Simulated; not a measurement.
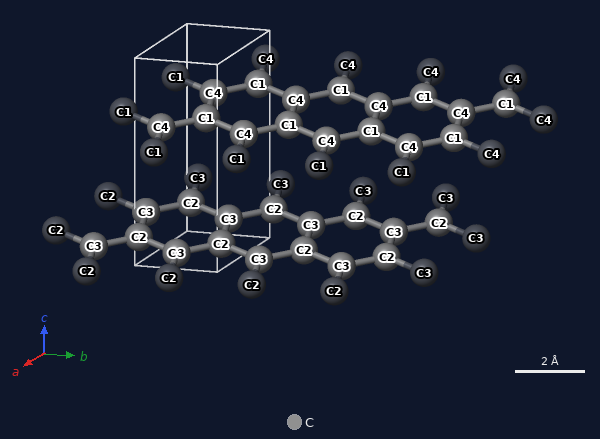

Figure 1. The input geometry of run A (ball-and-stick view of the cell of the calculation, repeated 2 × 4 × 1, seen at an oblique angle; neighbours outside the cell are drawn fainter; atoms are numbered from 1 in the order of the input). An atom can appear more than once, as a periodic image. Near neighbours in the periodic cell (some may lie outside the picture): C has 3 C at 1.42 Å.

**What a change does: single-point calculation on C**

System: C (Cmme, 4 atoms in the cell).
Method of run A: DFT PBE, scalar-relativistic, plane waves, PAW, no spin polarisation.

The structure derives from a Materials Project entry. Text and figures count atoms from 1; the logs count them from 0 in places.

The input, run A:
```yaml
crystal:
  lattice:
    - [1.22804797, -2.12706182, 0.0]
    - [1.22804797, 2.12706182, 0.0]
    - [0.0, 0.0, 7.17326776]
  atoms:
    - { symbol: C, position: [0.08337946, 0.91662054, 0.7531376] }
    - { symbol: C, position: [0.58337946, 0.41662054, 0.2468624] }
    - { symbol: C, position: [0.91662054, 0.08337946, 0.2468624] }
    - { symbol: C, position: [0.41662054, 0.58337946, 0.7531376] }
basis:
  ecutwfc: 420
kpoints:
  mp_grid: { grid: [18, 18, 6] }
hamiltonian:
  xc: pbe
scf:
  occupations: { method: gaussian, width: 0.1 }
output:
  forces: true
  stress: true
  eigenvalues: true
```

Command:
```bash
dft run input.yaml --threads 1 --pin off --max-ram 2560MiB --backend cpu --events-out ev --progress --plain --runs-dir out
```

Hardware: 1 thread of AMD EPYC (Zen 5), 32 GiB of memory available, shared host.

Output, shortened to warnings, some set-up lines, iterations and results (run A):
```
Basis set: ecut = 420 eV, 713 PW (Γ), exchange–correlation on 36×36×96 points (8 copies of the dense FFT grid, shifted against one another)
Symmetry: 8 space group operations
k-points: 364 of 1944
Initial density: superposition of atomic densities (neutral atoms: chi_scale 0, normalization atom), corrected by the library's trained network
[...]
SCF iter   1: F=—  HF=-1003.744074 eV  |F-HF|=—  |Δ(HF+E_count)|=         —  Δρ=3.01e-3  dr2=4.02e-3  ethr=1.77e-3  ⟨swp⟩=5.5  Hψ=24370  notcnv=0
SCF iter   2: F=—  HF=-1003.743947 eV  |F-HF|=—  |Δ(HF+E_count)|=   1.27e-4  Δρ=1.83e-3  dr2=1.88e-3  ethr=2.51e-5  ⟨swp⟩=1.3  Hψ=7670  notcnv=0
SCF iter   3: F=—  HF=-1003.743510 eV  |F-HF|=—  |Δ(HF+E_count)|=   4.37e-4  Δρ=3.31e-4  dr2=2.48e-5  ethr=1.18e-5  ⟨swp⟩=2.2  Hψ=7339  notcnv=0
SCF iter   4: F=—  HF=-1003.743563 eV  |F-HF|=—  |Δ(HF+E_count)|=   5.31e-5  Δρ=9.80e-5  dr2=1.77e-5  ethr=1.55e-7  ⟨swp⟩=2.3  Hψ=7189  notcnv=0
SCF iter   5: F=—  HF=-1003.743558 eV  |F-HF|=—  |Δ(HF+E_count)|=   4.87e-6  Δρ=2.68e-5  dr2=7.74e-7  ethr=1.11e-7  ⟨swp⟩=2.0  Hψ=5899  notcnv=0
SCF iter   6: F=-1003.743558 eV  HF=-1003.743558 eV  |F-HF|=7.40e-10  |Δ(HF+E_count)|=   9.78e-8  Δρ=5.58e-6  dr2=1.58e-8  ethr=6.25e-10  ⟨swp⟩=6.1  Hψ=21762  notcnv=0
SCF 1 converged in 6 iterations: F = -1003.743558 eV  dr2 = 1.58e-8
SCF converged after 6 iterations
Free energy (F): -1003.743558 eV
Harris-Foulkes:  -1003.743558 eV  (|F-HF|=7.40e-10)
Internal energy: -1003.743150 eV  (E = F + TS)
E sigma→0 (E₀):  -1003.743354 eV
Entropy (-TS):   -0.000409 eV (-0.102 meV/atom)
Fermi energy:    6.346362 eV
--- Per-component energies (eV) ---
  E_band       = -45.290381
  E_kinetic    = 364.887477
  E_local      = -688.542378  (includes V_loc(G=0)·N_el)
  E_nonlocal   = 109.528612
  E_hartree    = 217.177112
  E_xc         = -192.335716
  E_vxc        = -238.146404  (∫ρ·V_xc dr)
  E_paw        = -397.504901  (= ΣΔE_a)
  E_vpaw       = -27.371454  (= ΣTr[D̂ρ^β])
  E_aug_tail   = 0.000029  (compensation charges beyond the density's cutoff)
  E_ewald      = -416.953384
  E_smearing   = -0.000409  (= −TS)
  E_closure    = -0.000000  (closes the sum)
  Σ components = -1003.743558   (vs F -1003.743558, Δ=0.00e0)
--- Forces (eV/Å), atoms counted from 1 ---
  atom   1  C      0.00000000     0.02477002    -0.00850784
  atom   2  C      0.00000000     0.02477002     0.00850784
  atom   3  C     -0.00000000    -0.02477002     0.00850784
  atom   4  C     -0.00000000    -0.02477002    -0.00850784
  max |Σ_I F_I| component: 1.11e-16 eV/Å
--- Stress (GPa, compression-positive) ---
        4.855537      -0.000000      -0.000000
       -0.000000       4.703020      -0.000000
       -0.000000      -0.000000       1.687128
  P = ⅓ Tr σ = 3.7486 GPa (37.486 kbar)
```

For run B the input was changed thus:
```diff
-  ecutwfc: 420
+  ecutwfc: 500
-  xc: pbe
+  xc: r2scan
```

Predict how the results change.

The total energies belong to different methods, so their difference says nothing on which is more stable or more accurate. The pressure goes from 3.75 to −0.12 GPa. The functional changes from PBE to r2SCAN. The SCF takes 8 iterations against 6. The plane waves at Γ go from 713 to 957. On the same kind of shared host run B took about 2.3 times as long.

Output, shortened to warnings, some set-up lines, iterations and results (run B):
```
Basis set: ecut = 500 eV, 957 PW (Γ), exchange–correlation on 72×72×216 points (64 copies of the dense FFT grid, shifted against one another)
Symmetry: 8 space group operations
k-points: 364 of 1944
Initial density: superposition of atomic densities (neutral atoms: chi_scale 0, normalization atom), corrected by the library's trained network
[...]
SCF iter   1: F=—  HF=-1006.592738 eV  |F-HF|=—  |Δ(HF+E_count)|=         —  Δρ=7.46e-3  dr2=5.73e-3  dr2_τ=8.25e-1  ethr=1.77e-3  ⟨swp⟩=5.8  Hψ=24844  notcnv=0
SCF iter   2: F=—  HF=-1006.668788 eV  |F-HF|=—  |Δ(HF+E_count)|=   7.61e-2  Δρ=5.33e-3  dr2=3.13e-3  dr2_τ=1.34e-4  ethr=3.58e-5  ⟨swp⟩=2.0  Hψ=11656  notcnv=0
SCF iter   3: F=—  HF=-1006.668930 eV  |F-HF|=—  |Δ(HF+E_count)|=   1.41e-4  Δρ=1.37e-3  dr2=4.35e-4  dr2_τ=1.34e-4  ethr=1.95e-5  ⟨swp⟩=2.7  Hψ=7458  notcnv=0
SCF iter   4: F=—  HF=-1006.668857 eV  |F-HF|=—  |Δ(HF+E_count)|=   7.25e-5  Δρ=8.30e-4  dr2=1.18e-4  dr2_τ=8.14e-6  ethr=2.72e-6  ⟨swp⟩=1.9  Hψ=6497  notcnv=0
SCF iter   5: F=—  HF=-1006.668845 eV  |F-HF|=—  |Δ(HF+E_count)|=   1.19e-5  Δρ=3.85e-5  dr2=1.72e-6  dr2_τ=4.53e-8  ethr=7.35e-7  ⟨swp⟩=2.5  Hψ=7503  notcnv=0
SCF iter   6: F=—  HF=-1006.668845 eV  |F-HF|=—  |Δ(HF+E_count)|=   1.07e-8  Δρ=6.44e-5  dr2=7.27e-7  dr2_τ=4.91e-8  ethr=1.08e-8  ⟨swp⟩=2.4  Hψ=6971  notcnv=0
SCF iter   7: F=—  HF=-1006.668845 eV  |F-HF|=—  |Δ(HF+E_count)|=   8.86e-8  Δρ=2.59e-5  dr2=1.07e-7  dr2_τ=5.24e-9  ethr=4.55e-9  ⟨swp⟩=2.3  Hψ=6482  notcnv=0
SCF iter   8: F=-1006.668845 eV  HF=-1006.668845 eV  |F-HF|=4.53e-10  |Δ(HF+E_count)|=   1.71e-9  Δρ=5.43e-6  dr2=4.57e-9  dr2_τ=2.60e-10  ethr=6.25e-10  ⟨swp⟩=4.2  Hψ=14619  …
SCF 1 converged in 8 iterations: F = -1006.668845 eV  dr2 = 4.57e-9
SCF converged after 8 iterations
Free energy (F): -1006.668845 eV
Harris-Foulkes:  -1006.668845 eV  (|F-HF|=4.53e-10)
Internal energy: -1006.668460 eV  (E = F + TS)
E sigma→0 (E₀):  -1006.668653 eV
Entropy (-TS):   -0.000385 eV (-0.096 meV/atom)
Fermi energy:    6.302224 eV
--- Per-component energies (eV) ---
  E_band       = -55.466586
  E_kinetic    = 363.409348
  E_local      = -684.215460  (includes V_loc(G=0)·N_el)
  E_nonlocal   = 107.790340
  E_hartree    = 215.739887
  E_xc         = -188.828061
  E_vxc        = -261.591713  (∫ρ·V_xc dr)
  E_paw        = -403.512057  (= ΣΔE_a)
  E_vpaw       = -27.010593  (= ΣTr[D̂ρ^β])
  E_aug_tail   = 0.000021  (compensation charges beyond the density's cutoff)
  E_vtau       = 14.670693  (kinetic-family band-sum trace: ∫τ·v_τ [+ j·A + Jᵃ·Aᵃ] dr)
  E_ewald      = -416.953384
  E_core_change = -0.099095  (= ΣΔE_core)
  E_smearing   = -0.000385  (= −TS)
  E_closure    = -0.000000  (closes the sum)
  Σ components = -1006.668845   (vs F -1006.668845, Δ=0.00e0)
--- Forces (eV/Å), atoms counted from 1 ---
  atom   1  C      0.00000000     0.02223206    -0.00681092
  atom   2  C      0.00000000     0.02223206     0.00681092
  atom   3  C     -0.00000000    -0.02223206     0.00681092
  atom   4  C     -0.00000000    -0.02223206    -0.00681092
  max |Σ_I F_I| component: 1.11e-16 eV/Å
--- Stress (GPa, compression-positive) ---
       -0.000627      -0.000000      -0.000000
       -0.000000      -0.199956      -0.000000
       -0.000000      -0.000000      -0.158881
  P = ⅓ Tr σ = -0.1198 GPa (-1.198 kbar)
```

The two runs side by side:

```csv
quantity,run A,run B
outcome,converged,converged
free energy per atom (eV),−250.9359,−251.6672
pressure (GPa),3.75,−0.12
largest force (eV/Å),0.026,0.023
SCF iterations,6,8
irreducible k-points,364,364
plane waves at Γ,713,957
wall time (shared host),3 s,7 s
```
